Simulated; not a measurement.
# Single-point calculation of Ga2Pt

Ga2Pt (Fm-3m, 3 atoms in the cell), computed with DFT PBE, spin-orbit coupling, plane waves, PAW.

The structure derives from an entry of the Crystallography Open Database. It belongs to a series of runs on one base structure; here: bulk with spin-orbit coupling. Figures and captions count atoms from 1; the log counts them from 0 in places.

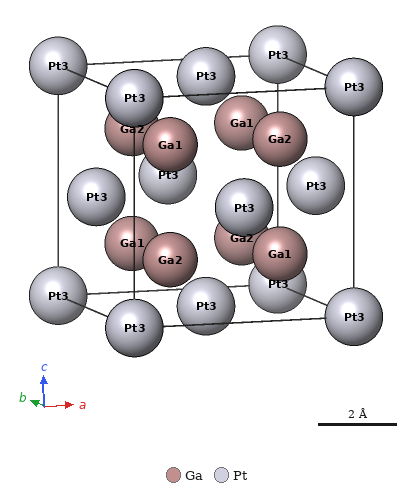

The structure as given in the input (spheres-only view of the cell 4 times as large as that of the calculation, set on its symmetry axes, seen slightly off an axis; atoms are numbered from 1 in the order of the input).

## Results in brief

- outcome: converged
- space group (tolerance 0.01 Å): Fm-3m (225)
- electrons treated: 44
- free energy: −20125.5206 eV
- Fermi energy: 13.003 eV
- gap on the k-point mesh: none (metallic)
- net moment of the cell: 0.00 μB
- integrated absolute moment: 0.00 μB
- pressure: −0.49 GPa
- largest force (length of the vector): 0.011 eV/Å
- hardware: 4 threads of Arm Neoverse V1, 24 GiB of memory available, shared host
- wall time: 29 s (CPU time 1.9 min)
- peak memory: 1.2 GiB

## Remarks

The program warns: the k-point mesh lowers the symmetry that the run can use.

## The input
```yaml
crystal:
  lattice:
    - [4.2484265338, 0.0, 0.0]
    - [-2.1242132669, 3.6792453044, 0.0]
    - [2.1242132669, 1.2264151015, 3.4688257392]
  atoms:
    - { symbol: Ga, position: [0.5, 0.75, 0.75] }
    - { symbol: Ga, position: [0.5, 0.25, 0.25] }
    - { symbol: Pt, position: [0.0, 0.0, 0.0] }
basis:
  ecutwfc: 420
kpoints:
  mp_grid: { grid: [9, 9, 10] }
hamiltonian:
  xc: pbe
scf:
  occupations: { method: gaussian, width: 0.1 }
output:
  forces: true
  stress: true
  eigenvalues: true
magnetization:
  noncollinear: true
  spin_orbit: true
```

Run as:
```bash
dft run input.yaml --threads 4 --pin off --max-ram 10240MiB --backend cpu --events-out ev --progress --plain --runs-dir out
```

## Output
```
Warning: crystal.symmetry: narrowed to the stabiliser of the k-point mesh — unitary ops 48 → 4, anti-unitary 48 → 4; excluded 88 operations that carry a point of the 9×9×10 mesh (shift [0, 0, 0]) off the mesh (the run samples exactly the mesh kpoints.mp_grid names, as under crystal.symmetry.detect: false, and its converged state has the mesh's symmetry, not the crystal's; ε∞, the Born charges and the force constants of a linear response (`dielectric:` by the response, `phonons.method: dfpt`) are averaged over those of the crystal's operations that the state keeps within a tolerance, where `mesh_tensors`, `unaveraged_element` or `gamma_mean_max_change_ev_ang2` stands beside them; a row that `dielectric.field_direction` solves alone is averaged likewise, with nothing beside; a Γ-centred mesh of equal divisions is mapped onto itself by every operation and keeps the whole group, as does a half-shifted one under kpoints.further_shifts: images)
Engine: dft, aarch64-unknown-linux-gnu
Pseudopotentials: kind: paw_fr
Pseudopotential: Ga, paw_fr, valence charge 13, recommended cutoff 420 eV (normal), Ga.paw#standard-fr
Pseudopotential: Pt, paw_fr, valence charge 18, recommended cutoff 420 eV (normal), Pt.paw#standard-fr
Functional definition: PBE
  parameter kappa = 0.804
  parameter beta = 0.06672455060314922
  exchange = pbe_x(kappa = kappa, mu = beta*pi^2/3)
  correlation = pbe_c(beta = beta)
non-collinear run that drives no moment, with spin-orbit: no starting moment large enough to seed its density (crystal.atoms[].spin), no starting occupations that ask for one, no magnetisation constraint and no magnetic field, so the semilocal B_xc is pinned to zero
Crystal: 3 atoms, lattice volume = 54.221 Å³
Basis set: ecut = 420 eV, 1067 PW (Γ), exchange–correlation on 60×60×60 points (8 copies of the dense FFT grid, shifted against one another)
Bands: 54, of which v1, the nominal top of the filled ones, is band 44 counted from 1 (43 counted from 0)
Symmetry: 4 space group operations + 4 with time reversal
k-points: 230 of 810
Projection manifold: j_resolved (fully-relativistic pseudo-atomic orbitals)
Non-local potential: Ga, projectors of the file, l = 0: 2, l = 1: 4, l = 2: 6, l = 3: 2
Non-local potential: Pt, projectors of the file, l = 0: 3, l = 1: 4, l = 2: 4, l = 3: 2
PAW form: soft (Blöchl's): semilocal exchange-correlation on the pseudo side does not see the compensation charge
PAW one-centre angular grid: Ga, 590 points (default); XC on 64 Gauss nodes
PAW one-centre angular grid: Pt, 590 points (default); XC on 64 Gauss nodes
Initial density: superposition of atomic densities (chi_scale 0.1, normalization cell, long waves kept (reshape's long-wave potential 0.00 eV rms))
Initial wavefunctions: pseudopotential atomic-orbital guess
Functional: x = pbe(κ = 0.804, μ = 0.2195149727645171), c = pbe(β = 0.06672455060314922)
SCF iter   1: F=—  HF=-20127.283105 eV  |F-HF|=—  |Δ(HF+E_count)|=         —  Δρ=1.11e-1  dr2=8.93e0  dr2_m=0.00e0 (ungated)  ethr=3.10e-3  |M|=0.00e0 ∫|m|=0.00e0 μB  |m|>n=0.0e0 m-floor=0.0e0 τ_xc=0.0e0  β_m=0.30  ⟨swp⟩=5.4  Hψ=26072  notcnv=0  defer=90
preconditioner: auto → Kerker (q_TF=auto, 2.635 Å⁻¹)  [metal: Δε(μ)=0.007 eV  Ē_g=14.893 eV  σ=0.100 eV  W_gap=0.04  n_scr=14 (ndim 8)  ℏωp=30.3 eV  f_vac=0.012  D(μ)=1.64/eV (n_scr^D=14)]
spin=Noncollinear: Kerker preconditioning applied to the charge; magnetization (m_x, m_y, m_z) channels mix plain (no charge-response kernel on spin).
SCF iter   2: F=—  HF=-20125.869599 eV  |F-HF|=—  |Δ(HF+E_count)|=    1.41e0  Δρ=5.56e-2  dr2=1.84e0  dr2_m=0.00e0 (ungated)  ethr=3.10e-3  |M|=0.00e0 ∫|m|=0.00e0 μB  |m|>n=0.0e0 m-floor=0.0e0 τ_xc=0.0e0  β_m=0.42  ⟨swp⟩=2.0  Hψ=9318  notcnv=0  defer=1024
SCF iter   3: F=—  HF=-20125.503068 eV  |F-HF|=—  |Δ(HF+E_count)|=   3.67e-1  Δρ=1.69e-2  dr2=5.69e-2  dr2_m=0.00e0 (ungated)  ethr=3.10e-3  |M|=0.00e0 ∫|m|=0.00e0 μB  |m|>n=0.0e0 m-floor=0.0e0 τ_xc=0.0e0  β_m=0.65  ⟨swp⟩=2.0  Hψ=8008  notcnv=0  defer=1032
SCF iter   4: F=—  HF=-20125.523283 eV  |F-HF|=—  |Δ(HF+E_count)|=   2.02e-2  Δρ=4.32e-3  dr2=1.42e-2  dr2_m=0.00e0 (ungated)  ethr=1.29e-4  |M|=0.00e0 ∫|m|=0.00e0 μB  |m|>n=0.0e0 m-floor=0.0e0 τ_xc=0.0e0  β_m=0.59  ⟨swp⟩=2.7  Hψ=12423  notcnv=0  defer=1028
SCF iter   5: F=—  HF=-20125.519640 eV  |F-HF|=—  |Δ(HF+E_count)|=   3.64e-3  Δρ=1.79e-3  dr2=3.57e-3  dr2_m=0.00e0 (ungated)  ethr=3.22e-5  |M|=0.00e0 ∫|m|=0.00e0 μB  |m|>n=0.0e0 m-floor=0.0e0 τ_xc=0.0e0  β_m=0.80  ⟨swp⟩=2.0  Hψ=8228  notcnv=0  defer=1028
SCF iter   6: F=—  HF=-20125.520151 eV  |F-HF|=—  |Δ(HF+E_count)|=   5.11e-4  Δρ=1.04e-3  dr2=8.46e-4  dr2_m=0.00e0 (ungated)  ethr=8.11e-6  |M|=0.00e0 ∫|m|=0.00e0 μB  |m|>n=0.0e0 m-floor=0.0e0 τ_xc=0.0e0  β_m=0.90  ⟨swp⟩=2.0  Hψ=7326  notcnv=0  defer=1028
SCF iter   7: F=—  HF=-20125.520499 eV  |F-HF|=—  |Δ(HF+E_count)|=   3.48e-4  Δρ=3.01e-4  dr2=8.69e-5  dr2_m=0.00e0 (ungated)  ethr=1.92e-6  |M|=0.00e0 ∫|m|=0.00e0 μB  |m|>n=0.0e0 m-floor=0.0e0 τ_xc=0.0e0  β_m=0.95  ⟨swp⟩=2.0  Hψ=7542  notcnv=0  defer=1028
SCF iter   8: F=—  HF=-20125.520581 eV  |F-HF|=—  |Δ(HF+E_count)|=   8.17e-5  Δρ=8.11e-5  dr2=5.45e-6  dr2_m=0.00e0 (ungated)  ethr=1.98e-7  |M|=0.00e0 ∫|m|=0.00e0 μB  |m|>n=0.0e0 m-floor=0.0e0 τ_xc=0.0e0  β_m=0.97  ⟨swp⟩=2.0  Hψ=7549  notcnv=0  defer=1028
SCF iter   9: F=—  HF=-20125.520588 eV  |F-HF|=—  |Δ(HF+E_count)|=   6.85e-6  Δρ=1.87e-5  dr2=1.41e-7  dr2_m=0.00e0 (ungated)  ethr=1.24e-8  |M|=0.00e0 ∫|m|=0.00e0 μB  |m|>n=0.0e0 m-floor=0.0e0 τ_xc=0.0e0  β_m=0.99  ⟨swp⟩=2.0  Hψ=9781  notcnv=0  defer=1028
SCF iter  10: F=-20125.520588 eV  HF=-20125.520588 eV  |F-HF|=7.94e-9  |Δ(HF+E_count)|=   1.63e-7  Δρ=5.72e-6  dr2=1.67e-8  dr2_m=0.00e0 (ungated)  ethr=2.27e-10  |M|=0.00e0 ∫|m|=0.00e0 μB  |m|>n=0.0e0 m-floor=0.0e0 τ_xc=0.0e0  ⟨swp⟩=9.7  Hψ=29324  notcnv=0
SCF 1 converged in 10 iterations: F = -20125.520588 eV  dr2 = 1.67e-8
  greatest PAW one-centre occupation: 1.000 electrons in one spin orbital (limit 2), on the Pt atom at site 2 (counted from 0), in its partial waves of l = 0
```

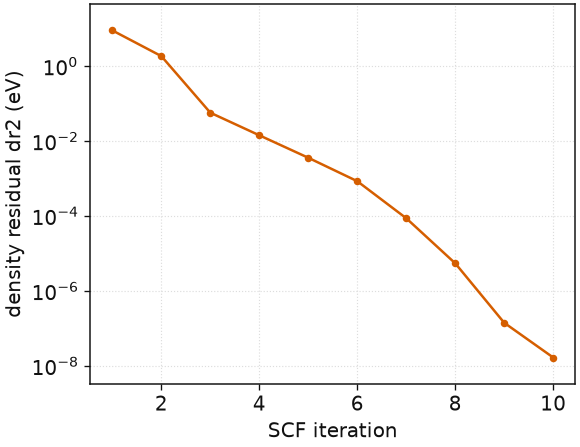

Convergence of the self-consistent field: density residual dr2 against the SCF iteration. The residual falls at every step.

```
SCF converged after 10 iterations
Magnetization: |M| = 0.0000 μB,  M = (+0.0000, +0.0000, +0.0000) μB
Absolute magnetization: 0.0000 μB (∫|m|)
  site 0: m = (+0.0000, +0.0000, +0.0000) μB, |m| = 0.0000 μB  (R = 1.07 Å)
  site 1: m = (+0.0000, +0.0000, +0.0000) μB, |m| = 0.0000 μB  (R = 1.07 Å)
  site 2: m = (+0.0000, +0.0000, +0.0000) μB, |m| = 0.0000 μB  (R = 1.07 Å)
Free energy (F): -20125.520588 eV
Harris-Foulkes:  -20125.520588 eV  (|F-HF|=7.94e-9)
Internal energy: -20125.515262 eV  (E = F + TS)
E sigma→0 (E₀):  -20125.517925 eV
Entropy (-TS):   -0.005326 eV (-1.775 meV/atom)
Fermi energy:    13.003315 eV
--- Per-component energies (eV) ---
  E_band       = -312.541266
  E_kinetic    = 869.668471
  E_local      = -5697.144813  (includes V_loc(G=0)·N_el)
  E_nonlocal   = 1036.933947
  E_hartree    = 2503.553253
  E_xc         = -400.517656
  E_vxc        = -419.668711  (∫ρ·V_xc dr)
  E_paw        = -13459.975285  (= ΣΔE_a)
  E_vpaw       = -1109.434836  (= ΣTr[D̂ρ^β])
  E_aug_tail   = -0.000063  (compensation charges beyond the density's cutoff)
  E_ewald      = -4978.033116
  E_smearing   = -0.005326  (= −TS)
  E_closure    = -0.000000  (closes the sum)
  Σ components = -20125.520588   (vs F -20125.520588, Δ=0.00e0)
--- Forces (eV/Å), atoms counted from 1 ---
  atom   1  Ga     0.00790455     0.00456369    -0.00629813
  atom   2  Ga    -0.00790455    -0.00456369     0.00629813
  atom   3  Pt     0.00000000     0.00000000    -0.00000000
  max |Σ_I F_I| component: 7.89e-31 eV/Å
--- Stress (GPa, compression-positive) ---
       -0.598767      -0.039948      -0.018955
       -0.039948      -0.552639      -0.010943
       -0.018955      -0.010943      -0.317911
  P = ⅓ Tr σ = -0.4898 GPa (-4.898 kbar)
--- Band table (eV; the first three rows and the last of 230) ---
  k-point 0: bands = ["-85.4951", "-85.4951", "-50.8493", "-50.8493", "-35.8988", "-35.8988", "-35.8965", "-35.8965", "-2.1481", "-2.1481", "-2.1476", "-2.1476", "-2.0924", "-2.0924", "-2.0918", "-2.0918", "-1.7292", "-1.7292", "-1.6803", "-1.6803", "-1.6802", "-1.6802", "-1.5611", "-1.5611", "-1.5169", "-1.5169", "-1.5166", "-1.5166", "2.2352", "2.2352", "7.8667", "7.8667", "7.8685", "7.8685", "8.4935", "8.4935", "9.9117", "9.9117", "9.9127", "9.9127", "12.8723", "12.8723", "16.8725", "16.8725", "17.8893", "17.8893", "17.8899", "17.8899", "18.1722", "18.1722", "18.4816", "18.4816", "18.4832", "18.4832"]
  k-point 1: bands = ["-85.4951", "-85.4951", "-50.8493", "-50.8493", "-35.8989", "-35.8989", "-35.8967", "-35.8967", "-2.1438", "-2.1438", "-2.1421", "-2.1421", "-2.0938", "-2.0938", "-2.0911", "-2.0911", "-1.7266", "-1.7266", "-1.6789", "-1.6789", "-1.6783", "-1.6783", "-1.5633", "-1.5633", "-1.5247", "-1.5247", "-1.5235", "-1.5235", "2.3706", "2.3706", "7.7664", "7.7664", "7.9025", "7.9025", "8.4807", "8.4807", "9.8480", "9.8480", "9.9118", "9.9118", "13.0782", "13.0782", "15.6731", "15.6731", "16.8735", "16.8735", "17.1946", "17.1946", "18.4070", "18.4070", "18.7202", "18.7202", "18.7527", "18.7527"]
  k-point 2: bands = ["-85.4951", "-85.4951", "-50.8493", "-50.8493", "-35.8991", "-35.8991", "-35.8973", "-35.8973", "-2.1323", "-2.1323", "-2.1276", "-2.1276", "-2.0976", "-2.0976", "-2.0882", "-2.0882", "-1.7175", "-1.7175", "-1.6744", "-1.6744", "-1.6740", "-1.6740", "-1.5717", "-1.5717", "-1.5462", "-1.5462", "-1.5424", "-1.5424", "2.7680", "2.7680", "7.4186", "7.4186", "7.9881", "7.9881", "8.5790", "8.5790", "9.7025", "9.7025", "9.9345", "9.9345", "12.8452", "12.8452", "14.6412", "14.6412", "15.7868", "15.7868", "16.2740", "16.2740", "17.9668", "17.9668", "18.4867", "18.4867", "18.6075", "18.6075"]
  k-point 229: bands = ["-85.4951", "-85.4951", "-50.8495", "-50.8495", "-35.9006", "-35.9006", "-35.8979", "-35.8979", "-2.1135", "-2.1135", "-2.0973", "-2.0973", "-2.0846", "-2.0846", "-2.0785", "-2.0785", "-1.6682", "-1.6682", "-1.6529", "-1.6529", "-1.6449", "-1.6449", "-1.6276", "-1.6276", "-1.6145", "-1.6145", "-1.6082", "-1.6082", "4.7147", "4.7147", "6.0908", "6.0908", "8.1433", "8.1433", "8.9790", "8.9790", "9.1102", "9.1102", "10.1171", "10.1171", "10.2331", "10.2331", "13.3073", "13.3073", "14.0709", "14.0709", "15.9537", "15.9537", "17.3010", "17.3010", "18.4978", "18.4978", "18.8405", "18.8405"]
```

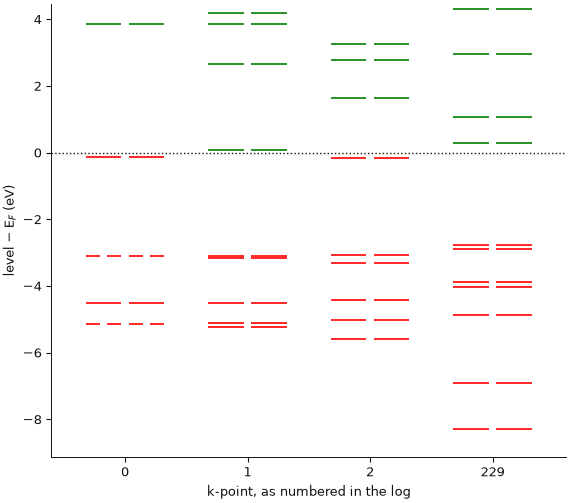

Kohn–Sham levels near the Fermi level (dotted) at the few k-points that the log prints; levels within 0.02 eV of each other stand side by side. The system is metallic on the full mesh.
